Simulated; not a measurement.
## Phonons of LiB (Imma) against volume

Aim: how the phonons of LiB (Imma) shift with volume, and the thermal expansion that follows.

Calculated with an electronic-structure code; DFT PBEsol, scalar-relativistic, plane waves, PAW; PAW set soft_1.

## Step 1: Starting point

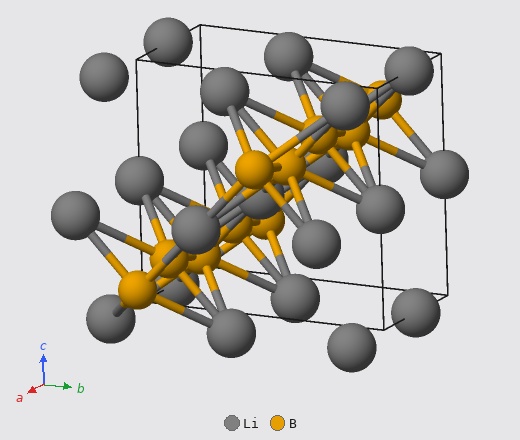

The cell as given, slightly off an axis (lithium grey, boron orange). 2×1×1 cells are drawn. This picture shows the conventional cell, with its axes. Bonds to atoms that aren't drawn are left out. Some periodic images of atoms are drawn too.

## Step 2: Response at finite wavevector

The cell comes from relaxations at this level that are not shown. Stability and thermal properties need the whole zone. Linear response on a 2×2×2 q mesh gives force constants as far as a supercell of that size would.

File input.yaml:

```yaml
crystal:
  lattice:
    - [-1.5353408356, 3.0506491224, 2.8153985722]
    - [1.5353408356, -3.0506491224, 2.8153985722]
    - [1.5353408356, 3.0506491224, -2.8153985722]
  atoms:
    - { symbol: Li, position: [0.5, 0.5, 0.0] }
    - { symbol: Li, position: [0.0, 0.5, 0.5] }
    - { symbol: B, position: [0.5283069027, 0.7783069027, 0.75] }
    - { symbol: B, position: [0.4716930973, 0.2216930973, 0.25] }
kpoints:
  mp_grid: { grid: [16, 16, 16] }
hamiltonian:
  xc: pbesol
  pseudopotentials: { kind: paw, paw: { folder: soft_1 }, xc_functional: pbe }
scf:
  occupations: { method: methfessel_paxton, width: 0.2 }
output:
  eigenvalues: true
phonons:
  method: dfpt
  qmesh: [2, 2, 2]
  temperatures: { t_max: 1000, t_step: 50 }
  qpath:
    path:
      - [[0.0, 0.0, 0.0], [0.5, -0.5, 0.5], [0.31332353, -0.31332353, 0.68667647]]
      - [[-0.31332353, 0.31332353, 0.31332353], [0.0, 0.0, 0.0], [0.46292922, 0.46292922, -0.46292922]]
      - [[0.53707078, -0.46292922, 0.46292922], [0.5, -0.5, 0.5]]
      - [[0.0, 0.0, 0.0], [0.0, 0.5, 0.0], [0.25, 0.25, 0.25], [0.5, 0.0, 0.0], [0.0, 0.0, 0.0], [0.0, 0.0, 0.5], [0.25, 0.25, 0.25]]
    npoints: 10
```

On the command line:

```bash
dft run input.yaml --threads 4 --pin off --max-ram 10240MiB --backend cpu --events-out ev --progress --plain --runs-dir out
```

Numbers of over 12 decimals in the logs are rounded to 6 here.

Log:

```text
Warning: phonons: the dynamical matrix that this run interpolates holds no multipole term above the dipole-dipole one, and a site of this crystal is no centre of inversion, so its interpolated transverse optical and acoustic branches and sound speeds can stay off near Gamma, and the density of states and the thermodynamics with them. What a run solves at a wave vector of phonons.qpoints, Gamma apart, where the deck admits one, is free of this, and under fd what a larger phonons.supercell samples
Engine: dft, aarch64-unknown-linux-gnu
Pseudopotentials: kind: paw
Pseudopotential: Li, paw, valence charge 3, recommended cutoff 420 eV (normal), soft_1/Li.paw
Pseudopotential: B, paw, valence charge 3, recommended cutoff 420 eV (normal), soft_1/B.paw
Functional definition: PBEsol
  exchange = pbesol_x
  correlation = pbesol_c
Crystal: 4 atoms, lattice volume = 52.747 Å³
Basis set: ecut = 420 eV, 1047 PW (Γ), exchange–correlation on 60×60×60 points (8 copies of the dense FFT grid, shifted against one another)
Bands: 10, of which v1, the nominal top of the filled ones, is band 6 counted from 1 (5 counted from 0)
Symmetry: 8 space group operations
k-points: 621 of 4096
Non-local potential: Li, projectors of the file, l = 0: 3, l = 1: 2, l = 2: 1
Non-local potential: B, projectors of the file, l = 0: 2, l = 1: 2, l = 2: 1
PAW form: soft (Blöchl's): semilocal exchange-correlation on the pseudo side does not see the compensation charge
PAW frozen core: B, regenerated for the run's functional, and the local potential with it (the file was generated under x = pbe(κ = 0.804, μ = 0.219515), c = pbe(β = 0.066725))
PAW one-centre angular grid: Li, 110 points (default); XC on 64 Gauss nodes
PAW one-centre angular grid: B, 110 points (default); XC on 64 Gauss nodes
Initial density: superposition of atomic densities (chi_scale 0.1, normalization cell, long waves kept (reshape's long-wave potential 0.01 eV rms))
Initial wavefunctions: pseudopotential atomic-orbital guess
Functional: x = pbesol(κ = 0.804, μ = 0.123457), c = pbesol(β = 0.046)
SCF iter   1: F=—  HF=-713.443623 eV  |F-HF|=—  |Δ(HF+E_count)|=         —  Δρ=6.85e-2  dr2=5.14e0  ethr=3.10e-3  ⟨swp⟩=5.1  Hψ=38047  notcnv=0
preconditioner: auto → none  [insulator: Δε(μ)=0.352 eV  Ē_g=10.058 eV  σ=0.200 eV  W_gap=0.97  n_scr=6 (ndim 8)  ℏωp=14.5 eV  f_vac=0.000  D(μ)=0.03/eV (n_scr^D=0)  ε∞_Penn≈3.1]
SCF iter   2: F=—  HF=-711.631463 eV  |F-HF|=—  |Δ(HF+E_count)|=    1.81e0  S|Δr|=    0.00e0  Δρ=2.04e-2  dr2=3.08e-1  ethr=3.10e-3  ⟨swp⟩=2.9  Hψ=17450  notcnv=0
SCF iter   3: F=—  HF=-711.549978 eV  |F-HF|=—  |Δ(HF+E_count)|=   8.15e-2  S|Δr|=    0.00e0  Δρ=4.74e-3  dr2=6.57e-3  ethr=2.56e-3  ⟨swp⟩=2.2  Hψ=13302  notcnv=0
SCF iter   4: F=—  HF=-711.551831 eV  |F-HF|=—  |Δ(HF+E_count)|=   1.85e-3  S|Δr|=    0.00e0  Δρ=4.13e-4  dr2=2.79e-4  ethr=5.48e-5  ⟨swp⟩=2.1  Hψ=8484  notcnv=0
SCF iter   5: F=—  HF=-711.551812 eV  |F-HF|=—  |Δ(HF+E_count)|=   1.90e-5  S|Δr|=    0.00e0  Δρ=1.56e-4  dr2=3.04e-5  ethr=2.33e-6  ⟨swp⟩=2.0  Hψ=8205  notcnv=0
SCF iter   6: F=—  HF=-711.551814 eV  |F-HF|=—  |Δ(HF+E_count)|=   1.52e-6  S|Δr|=    0.00e0  Δρ=1.30e-5  dr2=1.56e-7  ethr=2.53e-7  ⟨swp⟩=2.0  Hψ=7609  notcnv=0
SCF iter   7: F=—  HF=-711.551813 eV  |F-HF|=—  |Δ(HF+E_count)|=   5.35e-7  S|Δr|=    0.00e0  Δρ=2.81e-6  dr2=9.55e-9  ethr=1.30e-9  ⟨swp⟩=2.1  Hψ=7592  notcnv=0
SCF iter   8: F=—  HF=-711.551813 eV  |F-HF|=—  |Δ(HF+E_count)|=   2.49e-9  S|Δr|=    0.00e0  Δρ=1.59e-7  dr2=2.09e-11  ethr=7.96e-11  ⟨swp⟩=2.3  Hψ=7770  notcnv=0
SCF iter   9: F=-711.551813 eV  HF=-711.551813 eV  |F-HF|=1.14e-13  |Δ(HF+E_count)|=  8.64e-12  S|Δr|=    0.00e0  Δρ=2.72e-8  dr2=2.47e-13  ethr=1.00e-12  ⟨swp⟩=6.2  Hψ=30842  notcnv=0
SCF 1 converged in 9 iterations: F = -711.551813 eV  dr2 = 2.47e-13
  greatest PAW one-centre occupation: 1.000 electrons in one spin orbital (limit 2), on the Li atom at site 1 (counted from 0), in its partial waves of l = 0
Initial density: read from a saved state, or passed on in memory by an earlier SCF of this step, an earlier step, the calling program or the single point that the run made first
iter 1 solved again at ethr=7.08e-8 eV; its pass at ethr=3.10e-3 eV (dr2=8.49e-6 eV) is discarded
SCF iter   1: F=—  HF=-711.551813 eV  |F-HF|=—  |Δ(HF+E_count)|=         —  Δρ=2.53e-7  dr2=7.25e-11  ethr=7.08e-8  ⟨swp⟩=3.2  Hψ=54627  notcnv=0
eigensolver tolerance schedule: the retry pair's looser diagonalisation over-reported the residual by 117197.48 of it (diagonalisation noise at an unbounded share of the residual, at the tolerance the schedule requests for it); recorded, not acted on — ethr = c·dr2/N_el stays at c = 1.0e-1
preconditioner: auto → none  [metal: Δε(μ)=0.034 eV  Ē_g=8.863 eV  σ=0.200 eV  W_gap=0.14  n_scr=6 (ndim 8)  ℏωp=14.5 eV  f_vac=0.000  D(μ)=0.14/eV (n_scr^D=0)]
SCF iter   2: F=—  HF=-711.551813 eV  |F-HF|=—  |Δ(HF+E_count)|=   1.16e-8  S|Δr|=    0.00e0  Δρ=2.75e-7  dr2=9.30e-11  ethr=1.00e-12  ⟨swp⟩=3.1  Hψ=11989  notcnv=0
SCF iter   3: F=—  HF=-711.551813 eV  |F-HF|=—  |Δ(HF+E_count)|=  2.49e-11  S|Δr|=    0.00e0  Δρ=1.39e-7  dr2=2.16e-11  ethr=1.00e-12  ⟨swp⟩=1.1  Hψ=6413  notcnv=0
SCF iter   4: F=-711.551813 eV  HF=-711.551813 eV  |F-HF|=3.52e-12  |Δ(HF+E_count)|=  5.80e-12  S|Δr|=    0.00e0  Δρ=6.85e-8  dr2=4.96e-12  ethr=1.00e-12  ⟨swp⟩=2.0  Hψ=22593  notcnv=0
SCF 2 converged in 4 iterations: F = -711.551813 eV  dr2 = 4.96e-12
phonons: the bands overlap, so this run is a metal and interpolates without the dipole-dipole term. If the crystal is really an insulator or semiconductor, its LO-TO splitting is missing
NSCF: frozen V_eff on 621 k-points
WARN: eigensolver did not converge in 125 slots of this pass, the one above among them; of largest residual over every band (k=477): 1 band(s) unlocked (lowest unlocked band 9, counted from 0; max residual 3.53e-3 eV among the unlocked bands, 3.53e-3 eV over every band); of lowest unlocked band (k=10): band 9
NSCF: frozen V_eff on 1098 k-points
DFPT response loops at q = (0, 0, 0) (fractional): preconditioner auto → Kerker (q_TF=auto, 2.132 Å⁻¹) (partly filled bands, converged f_vac=0.000); β = 1.00, the filter's whole step (`scf.mixing.beta` (0.50) is not read by the response loops under this deck's `scf.mixing.preconditioner`; to damp them name `kerker` or `kerker_dos`, under which they read `scf.mixing.beta`, and type it under 1.00, their step now; both keys bind the ground state too); Broyden in place of MSR1
NSCF: frozen V_eff on 4104 k-points
DFPT response loops at q = (0, 0, -0.5) (fractional): mixed as the last ones told, above
NSCF: frozen V_eff on 4104 k-points
DFPT response loops at q = (0, -0.5, 0) (fractional): mixed as the last ones told, above
NSCF: frozen V_eff on 2196 k-points
DFPT response loops at q = (0, -0.5, -0.5) (fractional): mixed as the last ones told, above
NSCF: frozen V_eff on 2196 k-points
DFPT response loops at q = (-0.5, -0.5, -0.5) (fractional): mixed as the last ones told, above
SCF converged after 9 iterations
Stability not checked: this state was not tested for a lower state beside it, because cold or Methfessel-Paxton smearing, or corrected tetrahedra, fill the levels in a way that the test cannot read (fill_not_monotonic; see scf.lower_state_search)
Free energy (F): -711.551813 eV
Harris-Foulkes:  -711.551813 eV  (|F-HF|=1.14e-13)
Internal energy: -711.552691 eV  (E = F + TS)
E sigma→0 (E₀):  -711.552033 eV
Entropy (-TS):   0.000878 eV (0.219 meV/atom)
Fermi energy:    2.882955 eV
--- Per-component energies (eV) ---
  E_band       = -182.252930
  E_kinetic    = 128.249930
  E_local      = -407.404427  (includes V_loc(G=0)·N_el)
  E_nonlocal   = -21.121395
  E_hartree    = 127.156105
  E_xc         = -81.239434
  E_vxc        = -97.764664  (∫ρ·V_xc dr)
  E_paw        = -195.629881  (= ΣΔE_a)
  E_vpaw       = -38.525103  (= ΣTr[D̂ρ^β])
  E_aug_tail   = 0.000523  (compensation charges beyond the density's cutoff)
  E_ewald      = -261.593532
  E_core_change = 0.029422  (= ΣΔE_core)
  E_smearing   = 0.000878  (= −TS)
  E_closure    = 0.000000  (closes the sum)
  Σ components = -711.551813   (vs F -711.551813, Δ=0.00e0)
--- Band table (eV; the first three rows and the last of 621) ---
  k-point 0: bands = ["-42.2425", "-42.2258", "-6.9661", "-0.1129", "-0.0598", "0.0638", "3.9070", "7.9081", "9.7940", "10.1579"]
  k-point 1: bands = ["-42.2420", "-42.2257", "-6.9236", "-0.2135", "-0.0710", "0.1463", "3.9706", "7.7787", "9.6795", "10.3244"]
  k-point 2: bands = ["-42.2408", "-42.2254", "-6.7966", "-0.5699", "0.0553", "0.3096", "4.1544", "7.4103", "9.3006", "9.9651"]
  k-point 620: bands = ["-42.2343", "-42.2335", "-6.7536", "-0.6583", "-0.4300", "-0.0938", "2.7353", "9.3536", "11.0332", "11.5242"]
--- Phonons (Γ-DFPT): 6 representative perturbations + reference (Σ response iterations 18) ---
  ASR residual: 1.841e-5 → 0.000e0 eV/Å²; symmetrization residual: 1.187e-7 eV/Å²
  ASR residual per site (eV/Å²): 2.15e-6 2.15e-6 1.84e-5 1.84e-5
  Γ frequencies (cm⁻¹): 0.00 0.00 0.00 214.15 220.19 229.38 249.14 526.78 557.19 577.33 577.33 1342.65
--- Phonons (arbitrary-q DFPT): 5 irreducible q on the 2×2×2 mesh ---
  q = [0.0000, 0.0000, 0.0000] (star 1, of the zone-centre solve; hermiticity 6.54e-9, symmetrization 1.32e-14): -0.00 -0.00 -0.00 214.15 220.19 229.38 249.14 526.78 557.19 577.33 577.33 1342.65
  q = [0.0000, 0.0000, -0.5000] (star 2, 6 solved perturbations in 9450 linear systems a pass and spin channel, the states on 2052 of 4096 k-point pairs; hermiticity 6.38e-9, symmetrization 1.00e-14): 199.17 199.17 283.48 283.48 324.89 324.89 434.43 434.43 591.90 591.90 1114.83 1114.83
  q = [0.0000, -0.5000, 0.0000] (star 2, 6 solved perturbations in 9450 linear systems a pass and spin channel, the states on 2052 of 4096 k-point pairs; hermiticity 8.44e-9, symmetrization 4.77e-15): 125.19 220.35 286.44 308.27 318.37 339.63 425.94 427.90 596.92 598.42 1110.20 1119.34
  q = [0.0000, -0.5000, -0.5000] (star 2, 9 solved perturbations on 1098 of 4096 k-point pairs; hermiticity 1.24e-8, symmetrization 1.45e-14): 75.97 105.16 190.19 207.82 230.39 238.25 326.08 418.73 546.78 569.99 642.77 1351.20
  q = [-0.5000, -0.5000, -0.5000] (star 1, 6 solved perturbations in 5157 linear systems a pass and spin channel, the states on 1098 of 4096 k-point pairs; hermiticity 1.13e-8, symmetrization 2.12e-14): 10.49 157.78 209.77 250.39 299.15 303.82 329.00 399.61 444.09 612.60 652.31 1340.79
  sum rule: each row above includes the acoustic sum rule's correction from the zone centre's row sums; it moved no ω² by more than (0.68 cm⁻¹)²
  mesh force constants: q→R imaginary residual 2.59e-17; ASR residual 1.841e-5 → 0.000e0 eV/Å²; symmetrization residual 7.105e-15 eV/Å²
  interpolated dispersion: 114 rows × 12 modes
  density of states and harmonic sums: on the 16×24×22 q-mesh, interpolated from the force constants of a 2×2×2 supercell (no non-analytic term)
  largest difference from the sums on the solved wave vectors: F 1.11e-2 eV, S 3.48e-5 and C_V 3.22e-5 eV/K
  zero-point energy: 0.338894 eV/cell   skipped modes (ω ≤ 0): 3   left out of the sums: 2.96e-5 of the cell's modes: C_V's classical limit lies that fraction below 3 k_B per atom; for a crystal, a wire or a layer, F and S can be off by more, and a phonons.interpolated_qmesh denser along its periods is the remedy for the sampling
```

Run time: 6.8 min. Hardware: 4 threads of Arm Neoverse V1, shared host; peak memory 2.6 GiB; 27 min of CPU time.

Reading the cycles: dr2 is the Hartree energy of the density residual (eV), the measure of convergence; HF is the Harris–Foulkes estimate of the energy, which meets the free energy F at convergence.

Numbers from this step:

```yaml
volume_per_atom: 13.19 Å³
gap_on_the_k_mesh: 0 eV
sum_rule_residual_before_enforcement: 1.84e-5 eV/Å²
lowest_frequency_on_the_path: 0 cm⁻¹
point_group: mmm
highest_frequency_on_the_path_or_at_a_solved_wavevector: 1351 cm⁻¹
mean_frequency: 455.6 cm⁻¹
highest_optical_mode_at_the_zone_centre_no_lo_to_term: 1343 cm⁻¹
lowest_optical_zone_centre_mode: 214.2 cm⁻¹
lowest_mode_on_the_q_mesh_acoustic_modes_at_gamma_apart: 10.49 cm⁻¹
```

Frequencies (cm⁻¹) solved at each irreducible wavevector; negative means imaginary. Frequencies by wavevector, by row:

```
q in reciprocal lattice units  star  mode 1  mode 2  mode 3  mode 4  mode 10  mode 11  mode 12
                        0 0 0     1       0       0       0   214.2    577.3    577.3     1343
                     0 0 -0.5     2   199.2   199.2   283.5   283.5    591.9     1115     1115
                     0 -0.5 0     2   125.2   220.3   286.4   308.3    598.4     1110     1119
                  0 -0.5 -0.5     2      76   105.2   190.2   207.8      570    642.8     1351
               -0.5 -0.5 -0.5     1    10.5   157.8   209.8   250.4    612.6    652.3     1341
```

Symmetry leaves 5 wavevectors to solve. The lowest mode among them, the acoustic zeros apart, lies at q = (-0.5, -0.5, -0.5) and is real, 10.5 cm⁻¹.

## Step 3: Relaxing at another volume, volume ratio 0.97

The volume is scaled by 0.97 and held, while shape and atoms relax as far as symmetry allows. The modes can then be followed against volume.

input.yaml, the sections that differ from step 2:

```yaml
crystal:
  lattice:
    - [-1.5198312819, 3.0198323779, 2.7869582584]
    - [1.5198312819, -3.0198323779, 2.7869582584]
    - [1.5198312819, 3.0198323779, -2.7869582584]
  atoms:
    - { symbol: Li, position: [0.5, 0.5, 0.0] }
    - { symbol: Li, position: [0.0, 0.5, 0.5] }
    - { symbol: B, position: [0.5283069027, 0.7783069027, 0.75] }
    - { symbol: B, position: [0.4716930973, 0.2216930973, 0.25] }
output:
  forces: true
  stress: true
  eigenvalues: true
  write_density: true
  write_potential: true
  elf: true
  volumetric_format: npy
relax:
  adjacent_minimum: "off"
  f_tol: 0.001
  max_steps: 60
  cell: { stress_tol: 0.01, fix: [volume] }
# kpoints, hamiltonian, scf: as in step 2
# phonons: removed
```

Log:

```text
[...]
Crystal: 4 atoms, lattice volume = 51.164 Å³
Basis set: ecut = 420 eV, 999 PW (Γ), exchange–correlation on 60×60×60 points (8 copies of the dense FFT grid, shifted against one another)
Bands: 10, of which v1, the nominal top of the filled ones, is band 6 counted from 1 (5 counted from 0)
Symmetry: 8 space group operations
[...]
k-points: 621 of 4096
[...]
F+E_penalty+E_count = -711.54656806 eV   max|allowed force component| = 7.226e-5 eV/Å   (the final SCF, on the basis selected at the relaxed cell)
  cell:  # Å, volume = 51.1645 Å³
    - [-1.529681, 3.029000, 2.760632]
    - [1.529681, -3.029000, 2.760632]
    - [1.529681, 3.029000, -2.760632]
  atoms:
    - { symbol: Li, position: [0.5, 0.5, 0] }
    - { symbol: Li, position: [0, 0.5, 0.5] }
    - { symbol: B, position: [0.530315, 0.780315, 0.75] }
    - { symbol: B, position: [0.469685, 0.219685, 0.25] }
[key lines of the parts left out:]
SCF converged after 5 iterations
Free energy (F): -711.546568 eV
Fermi energy:    3.014356 eV
P = ⅓ Tr σ = 1.0877 GPa (10.877 kbar)
```

It took 38 s on 4 threads; peak memory 0.65 GiB.

Step by step:

```
step  energy less that of the first step (eV)  largest force component (eV/Å)  pressure (GPa)  volume (Å³)
   1                                   0.0000                          0.1512            2.15        51.16
   2                                  -0.0040                          0.1073            1.53        51.16
   3                                  -0.0049                          0.0488            1.18        51.16
   4                                  -0.0051                          0.0094            1.08        51.16
   5                                  -0.0051                          0.0014            1.08        51.16
   6                                  -0.0051                          0.0000            1.09        51.16
  7*                                  -0.0052                          0.0001            1.09        51.16
```

Relaxation steps marked * repeat the geometry before them on a plane-wave basis chosen anew for their cell, so energy and pressure can jump there.

Forces are held to the 8 operations that the run works with; a distortion that breaks them can't arise in this run.

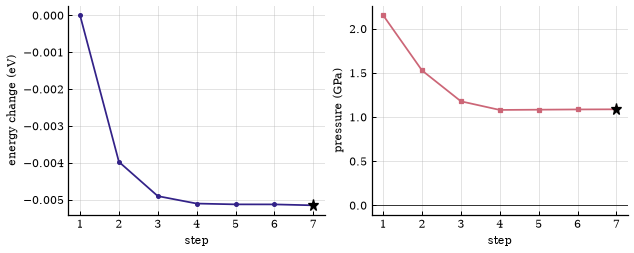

Energy and pressure along the relaxation. Stars mark steps on a basis chosen anew.

```
conventional cell, symmetrised  before  after  change
                         a (Å)   3.040  3.059  +0.6 %
                         b (Å)   6.040  6.058  +0.3 %
                         c (Å)   5.574  5.521  -0.9 %
              volume (Å³/atom)   12.79  12.79  -0.0 %
```

The atoms that moved most (Å, as changes of fractional coordinates times the final cell):

```
atom     dx     dy      dz  length
  B3  0.000  0.000   0.011   0.011
  B4  0.000  0.000  -0.011   0.011
```

Final coordinates:

```xyz
4
Lattice="-1.5297 3.0290 2.7606 1.5297 -3.0290 2.7606 1.5297 3.0290 -2.7606" Properties=species:S:1:pos:R:3 pbc="T T T"
Li    0.0000    0.0000    2.7606
Li    1.5297    0.0000    0.0000
B     1.5297    1.5145    1.5477
B     0.0000    1.5145    1.2129
```

This step gave:

* pressure: 1.088 GPa
* volume per atom: 12.79 Å³

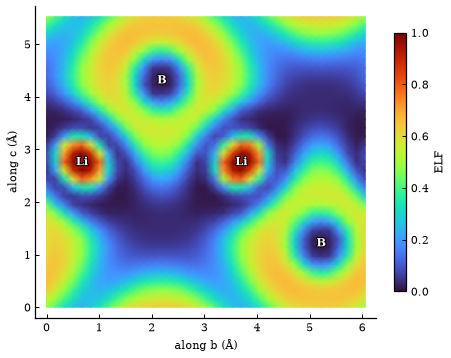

ELF in the bc plane of the conventional cell at fractional x = 0.000, with atoms of Li and B within 0.2 Å of it. It is the smooth field of the valence electrons, not physical close to the nuclei. The map starts off the cell's origin, so that atoms lie inside it.

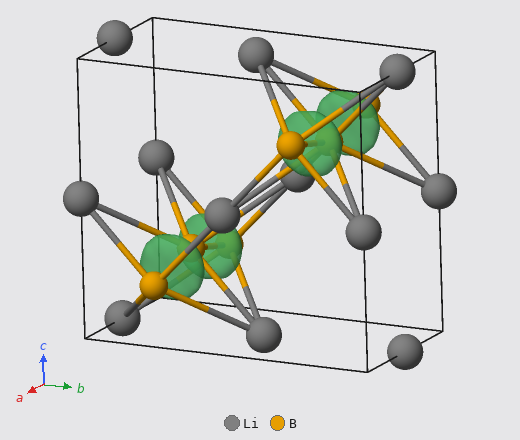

Surface of ELF = 0.85. Bonds to atoms that aren't drawn are left out.

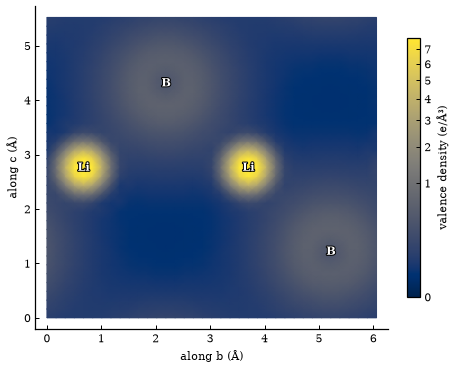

Valence density in the bc plane of the conventional cell at fractional x = 0.000, with atoms of Li and B within 0.2 Å of it. It is the smooth field of the valence electrons, not physical close to the nuclei. The map starts off the cell's origin, so that atoms lie inside it. The colour scale is stretched toward low values.

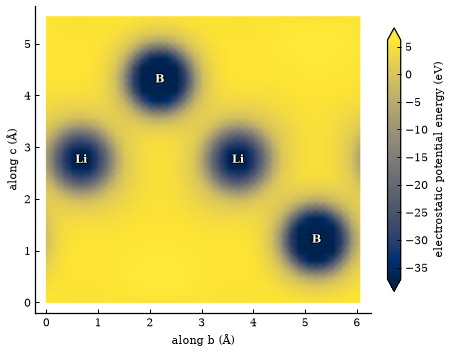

Electrostatic potential energy in the bc plane of the conventional cell at fractional x = 0.000, with atoms of Li and B within 0.2 Å of it. With pseudopotentials it is smooth inside the atoms' cores, unlike the true potential. The map starts off the cell's origin, so that atoms lie inside it.

(Continued in part 2 of 2.)

[Logs are printed without paths, hosts, clocks, repeated set-up lines and the standing remarks that a program may print on its own settings, such as how far it seeks lower states.]

[Hosts, paths, dates, database ids (printed as entryN), source tags and the programs' standing remarks are cut or masked in the printed files.]
